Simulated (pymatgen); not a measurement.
# Which form of ZnB₂H₈?

ZnB₂H₈ is shown here in two structures: orthorhombic Pmc2₁ with a = 4.204 Å, b = 5.619 Å and c = 8.002 Å, and tetragonal I4₁22 with a = 6.903 Å and c = 11.972 Å; both cells were computed by DFT. Both patterns are computed, not measured: kinematic X-ray intensities for Cu Kα radiation (1.5418 Å) from 0° to 45°, with the atoms at rest and neutral spherical atoms. Lines under 2 % of the strongest are left out.

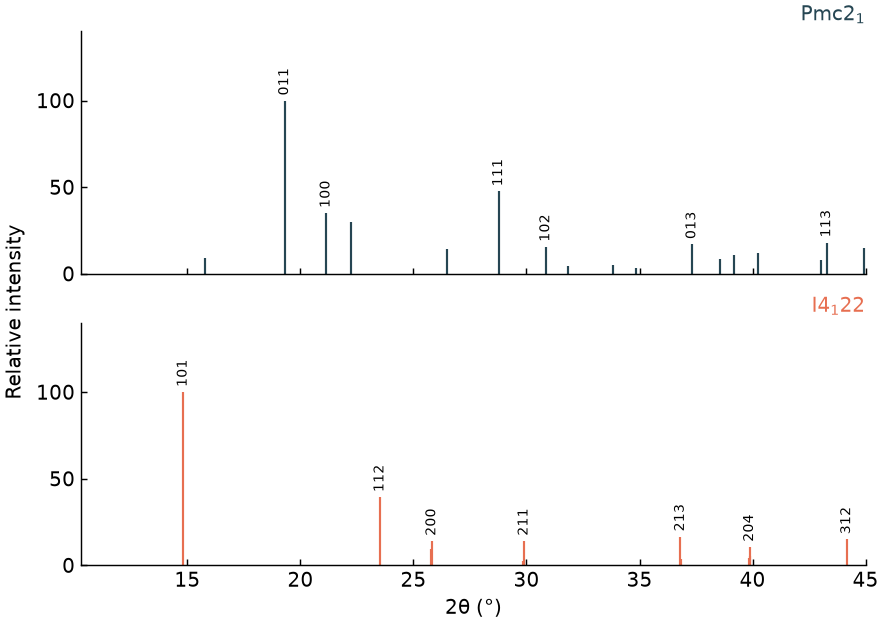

A line at 19.30° (100 %) points to Pmc2₁: I4₁22 has none within 0.6° of it. A line at 14.81° (100 %) points to I4₁22: Pmc2₁ has none within 0.6° of it. The Pmc2₁ form takes 8.6 Å³ an atom, the I4₁22 form 13.0 Å³. The simulation doesn't tell which of the two is stable.

Measured cost of the runs behind these results (pymatgen, X-ray powder pattern, ZnB2H8): 2 runs, 2.2 to 5.1 s each, on 1 thread of Arm Neoverse N1, shared host.
